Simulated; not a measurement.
## Ag3O4: single-point calculation

The run: single-point calculation of Ag3O4 (P2₁/c, 14 atoms in the cell). Method and program: DFT PBE, scalar-relativistic, plane waves, PAW, no spin polarisation.

The structure derives from an entry of the Crystallography Open Database. Figures and captions count atoms from 1; the log counts them from 0 in places.

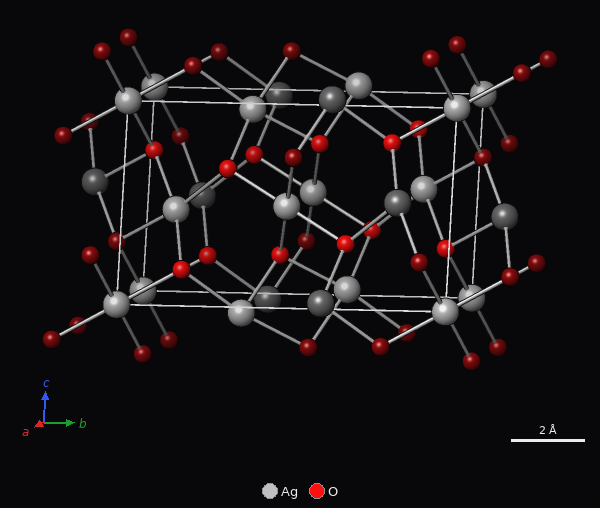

Figure 1. The structure (ball-and-stick view of the cell of the calculation, seen slightly off an axis; neighbours outside the cell are drawn fainter). Near neighbours in the crystal (not all of them lie inside the picture): Ag has 4 O at 2.02 to 2.09 Å; O has 3 Ag at 2.02 to 2.09 Å.

### Input
```yaml
crystal:
  lattice:
    - [3.5787, 0.0, 0.0]
    - [0.0, 9.2079, 0.0]
    - [-1.5776746517, 0.0, 5.453476607]
  atoms:
    - { symbol: Ag, position: [0.7151, 0.358, 0.9519] }
    - { symbol: Ag, position: [0.2849, 0.858, 0.5481] }
    - { symbol: Ag, position: [0.2849, 0.642, 0.0481] }
    - { symbol: Ag, position: [0.7151, 0.142, 0.4519] }
    - { symbol: Ag, position: [0.0, 0.0, 0.0] }
    - { symbol: Ag, position: [0.0, 0.5, 0.5] }
    - { symbol: O, position: [0.9634, 0.1881, 0.1756] }
    - { symbol: O, position: [0.0366, 0.6881, 0.3244] }
    - { symbol: O, position: [0.0366, 0.8119, 0.8244] }
    - { symbol: O, position: [0.9634, 0.3119, 0.6756] }
    - { symbol: O, position: [0.5121, 0.4501, 0.2264] }
    - { symbol: O, position: [0.4879, 0.9501, 0.2736] }
    - { symbol: O, position: [0.4879, 0.5499, 0.7736] }
    - { symbol: O, position: [0.5121, 0.0499, 0.7264] }
basis:
  ecutwfc: 420
  fft_grid_basis: typed
kpoints:
  mp_grid: { grid: [8, 4, 6] }
hamiltonian:
  xc: pbe
  pseudopotentials: { kind: paw }
scf:
  occupations: { method: gaussian, width: 0.05 }
output:
  forces: true
  stress: true
  eigenvalues: true
  bader: true
  write_density: true
  volumetric_format: npy
  elf: true
```

Launch command:
```bash
dft run input.yaml --threads 4 --pin off --max-ram 8192MiB --backend cpu --events-out ev --progress --plain --runs-dir out
```

### What the program printed
```
Engine: dft, aarch64-unknown-linux-gnu
Pseudopotentials: kind: paw
Pseudopotential: Ag, paw, valence charge 19, recommended cutoff 420 eV (normal), Ag.paw
Pseudopotential: O, paw, valence charge 6, recommended cutoff 420 eV (normal), O.paw
Functional definition: PBE
  parameter kappa = 0.804
  parameter beta = 0.06672455060314922
  exchange = pbe_x(kappa = kappa, mu = beta*pi^2/3)
  correlation = pbe_c(beta = beta)
Crystal: 14 atoms, lattice volume = 179.705 Å³
Basis set: ecut = 420 eV, 3511 PW (Γ), exchange–correlation on 48×128×80 points (8 copies of the dense FFT grid, shifted against one another)
Bands: 98, of which v1, the nominal top of the filled ones, is band 81 counted from 1 (80 counted from 0)
Symmetry: 4 space group operations
Space group: P21/c (ITA 14), of the structure as read, at distance tolerance 5.6e-5 Å
k-points: 78 of 192
Non-local potential: Ag, projectors of the file, l = 0: 3, l = 1: 2, l = 2: 2, l = 3: 1
Non-local potential: O, projectors of the file, l = 0: 2, l = 1: 2, l = 2: 1
PAW form: soft (Blöchl's): semilocal exchange-correlation on the pseudo side does not see the compensation charge
PAW one-centre angular grid: Ag, 590 points (default); XC on 64 Gauss nodes
PAW one-centre angular grid: O, 110 points (default); XC on 64 Gauss nodes
Initial density: superposition of atomic densities (neutral atoms: chi_scale 0, normalization atom), corrected by the library's trained network
Initial wavefunctions: pseudopotential atomic-orbital guess
Functional: x = pbe(κ = 0.804, μ = 0.2195149727645171), c = pbe(β = 0.06672455060314922)
SCF iter   1: F=—  HF=-50063.217598 eV  |F-HF|=—  |Δ(HF+E_count)|=         —  Δρ=6.85e-3  dr2=3.50e-2  ethr=1.77e-3  ⟨swp⟩=5.6  Hψ=25309  notcnv=0  defer=266
preconditioner: auto → LDOS  [metal: Δε(μ)=0.004 eV  Ē_g=11.599 eV  σ=0.050 eV  W_gap=0.05  n_scr=62 (ndim 8)  ℏωp=29.6 eV  f_vac=0.050  D(μ)=8.62/eV (n_scr^D=80)  β→1.0]
SCF iter   2: F=—  HF=-50063.219395 eV  |F-HF|=—  |Δ(HF+E_count)|=   1.80e-3  Δρ=3.13e-3  dr2=1.50e-2  ethr=2.16e-5  ⟨swp⟩=2.0  Hψ=13678  notcnv=0  defer=898
SCF iter   3: F=—  HF=-50063.216624 eV  |F-HF|=—  |Δ(HF+E_count)|=   2.77e-3  Δρ=1.09e-3  dr2=1.90e-3  ethr=9.27e-6  ⟨swp⟩=2.0  Hψ=10615  notcnv=0  defer=898
SCF iter   4: F=—  HF=-50063.216389 eV  |F-HF|=—  |Δ(HF+E_count)|=   2.35e-4  Δρ=6.49e-4  dr2=7.12e-4  ethr=1.17e-6  ⟨swp⟩=2.0  Hψ=10563  notcnv=0  defer=898
SCF iter   5: F=—  HF=-50063.216265 eV  |F-HF|=—  |Δ(HF+E_count)|=   1.23e-4  Δρ=2.52e-4  dr2=1.28e-4  ethr=4.40e-7  ⟨swp⟩=2.0  Hψ=10441  notcnv=0  defer=898
SCF iter   6: F=—  HF=-50063.216260 eV  |F-HF|=—  |Δ(HF+E_count)|=   5.47e-6  Δρ=9.36e-5  dr2=1.89e-5  ethr=7.88e-8  ⟨swp⟩=2.3  Hψ=10567  notcnv=0  defer=898
SCF iter   7: F=—  HF=-50063.216057 eV  |F-HF|=—  |Δ(HF+E_count)|=   2.03e-4  Δρ=2.65e-5  dr2=1.05e-6  ethr=1.17e-8  ⟨swp⟩=2.3  Hψ=11059  notcnv=0  defer=898
SCF iter   8: F=—  HF=-50063.216057 eV  |F-HF|=—  |Δ(HF+E_count)|=   1.36e-7  Δρ=8.64e-6  dr2=1.33e-7  ethr=6.49e-10  ⟨swp⟩=2.0  Hψ=10512  notcnv=0  defer=898
SCF iter   9: F=-50063.216057 eV  HF=-50063.216057 eV  |F-HF|=1.83e-8  |Δ(HF+E_count)|=   1.35e-8  Δρ=3.29e-6  dr2=2.17e-8  ethr=6.17e-11  ⟨swp⟩=9.3  Hψ=28255  notcnv=0
SCF 1 converged in 9 iterations: F = -50063.216057 eV  dr2 = 2.17e-8
  greatest PAW one-centre occupation: 1.001 electrons in one spin orbital (limit 2), on the Ag atom at site 5 (counted from 0), in its partial waves of l = 0
```

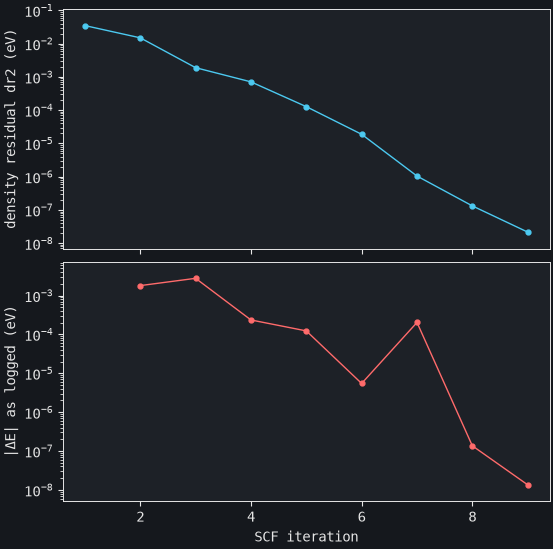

Figure 2. Convergence of the self-consistent field: density residual dr2 and size of the energy change against the SCF iteration. The residual falls at every step.

```
SCF converged after 9 iterations
Free energy (F): -50063.216057 eV
Harris-Foulkes:  -50063.216057 eV  (|F-HF|=1.83e-8)
Internal energy: -50063.204904 eV  (E = F + TS)
E sigma→0 (E₀):  -50063.210480 eV
Entropy (-TS):   -0.011152 eV (-0.797 meV/atom)
Fermi energy:    11.184672 eV
--- Per-component energies (eV) ---
  E_band       = -1978.322797
  E_kinetic    = 4529.053080
  E_local      = -18487.428240  (includes V_loc(G=0)·N_el)
  E_nonlocal   = 865.676073
  E_hartree    = 7993.563301
  E_xc         = -1689.455610
  E_vxc        = -2149.388963  (∫ρ·V_xc dr)
  E_paw        = -24657.638823  (= ΣΔE_a)
  E_vpaw       = -2723.388558  (= ΣTr[D̂ρ^β])
  E_aug_tail   = 0.021027  (compensation charges beyond the density's cutoff)
  E_ewald      = -18616.995712
  E_smearing   = -0.011152  (= −TS)
  E_closure    = 0.000000  (closes the sum)
  Σ components = -50063.216057   (vs F -50063.216057, Δ=0.00e0)
--- Forces (eV/Å), atoms counted from 1 ---
  atom   1  Ag     0.01706179    -0.00514628     0.11074777
  atom   2  Ag    -0.01706179    -0.00514628    -0.11074777
  atom   3  Ag    -0.01706179     0.00514628    -0.11074777
  atom   4  Ag     0.01706179     0.00514628     0.11074777
  atom   5  Ag    -0.00000000     0.00000000     0.00000000
  atom   6  Ag     0.00000000    -0.00000000     0.00000000
  atom   7  O      0.03859966     0.25740807    -0.03063924
  atom   8  O     -0.03859966     0.25740807     0.03063924
  atom   9  O     -0.03859966    -0.25740807     0.03063924
  atom  10  O      0.03859966    -0.25740807    -0.03063924
  atom  11  O      0.01032782     0.01416759    -0.03182597
  atom  12  O     -0.01032782     0.01416759     0.03182597
  atom  13  O     -0.01032782    -0.01416759     0.03182597
  atom  14  O      0.01032782    -0.01416759    -0.03182597
  max |Σ_I F_I| component: 3.47e-17 eV/Å
--- Stress (GPa, compression-positive) ---
        5.378392       0.000000      -0.016982
        0.000000       5.818305      -0.000000
       -0.016981      -0.000000       5.487261
  P = ⅓ Tr σ = 5.5613 GPa (55.613 kbar)
--- Band table (eV; the first three rows and the last of 78) ---
  k-point 0: bands = ["-81.1490", "-81.1490", "-80.8525", "-80.8521", "-80.8513", "-80.8510", "-44.8027", "-44.8026", "-44.7717", "-44.7717", "-44.5014", "-44.5004", "-44.4921", "-44.4881", "-44.4683", "-44.4654", "-44.4619", "-44.4618", "-44.2177", "-44.2177", "-43.9678", "-43.9672", "-43.9620", "-43.9614", "-7.7583", "-7.3485", "-6.9911", "-6.8946", "-6.7541", "-6.6929", "-6.6920", "-6.6741", "3.8637", "4.0689", "4.2553", "4.4087", "4.7007", "4.7575", "4.8431", "4.9740", "5.3043", "5.3439", "5.3593", "5.5304", "5.6287", "5.7085", "6.0023", "6.1654", "6.4220", "6.5484", "6.6084", "6.7203", "6.8343", "6.8895", "6.9597", "7.0061", "7.1462", "7.2844", "7.3467", "7.3614", "7.3852", "7.4852", "7.9007", "8.2093", "8.3399", "8.3754", "8.4703", "8.5914", "8.7295", "8.8776", "9.0542", "9.0610", "9.1601", "9.3012", "9.3295", "9.4882", "9.5828", "9.9649", "10.0718", "10.3519", "11.0630", "11.1057", "11.4800", "11.9696", "12.0009", "12.3847", "13.6563", "16.3975", "16.4386", "17.8593", "17.9387", "19.4102", "19.4162", "19.6408", "19.7580", "20.1637", "20.3684", "21.9079"]
  k-point 1: bands = ["-81.1490", "-81.1490", "-80.8525", "-80.8522", "-80.8513", "-80.8510", "-44.8027", "-44.8026", "-44.7717", "-44.7717", "-44.5013", "-44.5004", "-44.4919", "-44.4884", "-44.4681", "-44.4656", "-44.4619", "-44.4618", "-44.2177", "-44.2177", "-43.9678", "-43.9672", "-43.9620", "-43.9614", "-7.7029", "-7.3099", "-6.9832", "-6.9475", "-6.7723", "-6.7487", "-6.6989", "-6.6613", "4.0148", "4.1125", "4.2439", "4.4193", "4.5638", "4.6974", "4.8584", "4.9463", "5.1417", "5.3188", "5.4028", "5.5629", "5.6999", "5.7862", "6.1821", "6.2183", "6.4835", "6.4910", "6.5590", "6.7704", "6.8536", "6.8894", "6.9550", "7.0398", "7.1692", "7.2592", "7.2919", "7.3112", "7.3716", "7.4370", "7.9536", "8.2224", "8.2675", "8.3449", "8.5085", "8.5951", "8.6315", "8.7596", "8.9413", "9.0389", "9.2685", "9.2870", "9.3285", "9.4853", "9.7756", "9.7824", "10.0318", "10.3056", "11.0086", "11.2310", "11.3381", "12.0885", "12.0931", "12.3022", "13.9887", "16.4489", "16.5811", "17.5940", "17.6339", "18.9041", "19.0906", "19.2014", "20.3671", "20.5856", "21.1843", "22.0644"]
  k-point 2: bands = ["-81.1490", "-81.1490", "-80.8524", "-80.8522", "-80.8512", "-80.8510", "-44.8027", "-44.8026", "-44.7717", "-44.7717", "-44.5010", "-44.5005", "-44.4912", "-44.4892", "-44.4675", "-44.4661", "-44.4620", "-44.4619", "-44.2178", "-44.2178", "-43.9676", "-43.9673", "-43.9619", "-43.9616", "-7.5480", "-7.2044", "-7.1014", "-6.9686", "-6.8614", "-6.8389", "-6.6808", "-6.6585", "4.1816", "4.2151", "4.2501", "4.4063", "4.5577", "4.6599", "4.8883", "4.9126", "5.0841", "5.2030", "5.2829", "5.4404", "6.0325", "6.0704", "6.1494", "6.2461", "6.3824", "6.4728", "6.5013", "6.6871", "6.8200", "6.9851", "7.1198", "7.1367", "7.1789", "7.2603", "7.3106", "7.3289", "7.3778", "7.4048", "7.9614", "8.0668", "8.0972", "8.3078", "8.4816", "8.5281", "8.6332", "8.6499", "8.7402", "8.9489", "9.3042", "9.3458", "9.5195", "9.5310", "9.6837", "9.7699", "9.9763", "10.1512", "11.0454", "11.2139", "11.3357", "11.9198", "12.2868", "12.3557", "14.7972", "16.4835", "16.9359", "16.9729", "17.2929", "18.0967", "18.6560", "18.7505", "21.4785", "21.4847", "22.0418", "22.4433"]
  k-point 77: bands = ["-81.1489", "-81.1489", "-80.8518", "-80.8518", "-80.8514", "-80.8514", "-44.8022", "-44.8022", "-44.7736", "-44.7736", "-44.5030", "-44.5030", "-44.4911", "-44.4911", "-44.4656", "-44.4656", "-44.4628", "-44.4628", "-44.2205", "-44.2205", "-43.9714", "-43.9714", "-43.9634", "-43.9634", "-7.1939", "-7.1939", "-6.9582", "-6.9582", "-6.8359", "-6.8359", "-6.6800", "-6.6800", "4.0823", "4.0823", "4.3041", "4.3041", "4.7646", "4.7646", "4.8006", "4.8006", "5.2493", "5.2493", "5.2617", "5.2617", "5.4348", "5.4348", "5.8839", "5.8839", "6.5450", "6.5450", "6.7854", "6.7854", "6.9896", "6.9896", "7.0756", "7.0756", "7.3972", "7.3972", "7.5179", "7.5179", "7.7014", "7.7014", "7.9394", "7.9394", "8.1701", "8.1701", "8.4216", "8.4216", "8.6652", "8.6652", "8.9652", "8.9652", "8.9813", "8.9813", "9.3765", "9.3765", "9.7372", "9.7372", "9.7455", "9.7455", "11.1376", "11.1376", "11.6700", "11.6700", "12.1726", "12.1726", "17.5269", "17.5269", "17.9204", "17.9204", "18.7084", "18.7084", "19.1655", "19.1655", "19.8190", "19.8190", "20.8718", "20.8718"]
--- Bader charges: 14 sites ---
  site symbol  charge [e]  shift [e]
     0     Ag      1.0590     0.0003
     1     Ag      1.0590     0.0003
     2     Ag      1.0590     0.0003
     3     Ag      1.0590     0.0003
     4     Ag      1.1199     0.0018
     5     Ag      1.1199     0.0018
     6      O     -0.8137     0.0010
     7      O     -0.8137     0.0010
     8      O     -0.8137     0.0010
     9      O     -0.8138     0.0010
    10      O     -0.8052     0.0003
    11      O     -0.8052     0.0003
    12      O     -0.8052     0.0003
    13      O     -0.8052     0.0003
  estimated error of the sums over rays = 4.7e-4 e
```

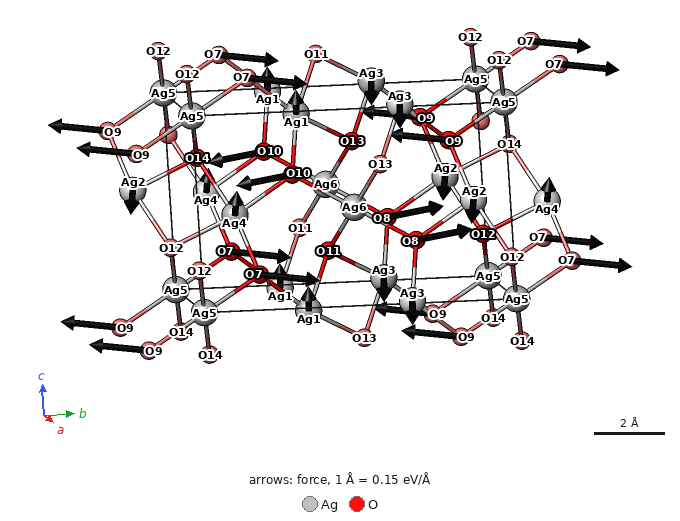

Figure 3. Forces on the atoms as black arrows (ball-and-stick view of the cell of the calculation, seen slightly off an axis; neighbours outside the cell are drawn fainter; atoms are numbered from 1 in the order of the input). The largest act on O7, O8, O9, O10 (0.26 eV/Å); Ag1, Ag2, Ag3, Ag4 (0.11 eV/Å). The geometry is not a stationary point of this energy.

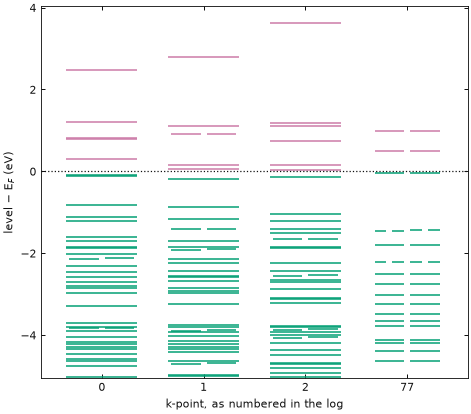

Figure 4. Kohn–Sham levels near the Fermi level (dotted) at the few k-points that the log prints; levels within 0.02 eV of each other stand side by side. The system is metallic on the full mesh.

### Summary

- outcome: converged
- space group (tolerance 0.01 Å): P2₁/c (14)
- electrons treated: 162
- free energy: −50063.2161 eV
- Fermi energy: 11.185 eV
- gap on the k-point mesh: none (metallic)
- pressure: 5.56 GPa
- largest force (length of the vector): 0.262 eV/Å
- hardware: 4 threads of Arm Neoverse N1, 98 GiB of memory available, shared host
- wall time: 92 s (CPU time 6.1 min)
- peak memory: 1.2 GiB

### Remarks

The cell is under a pressure of 5.6 GPa at this level, so it is not at its equilibrium volume.
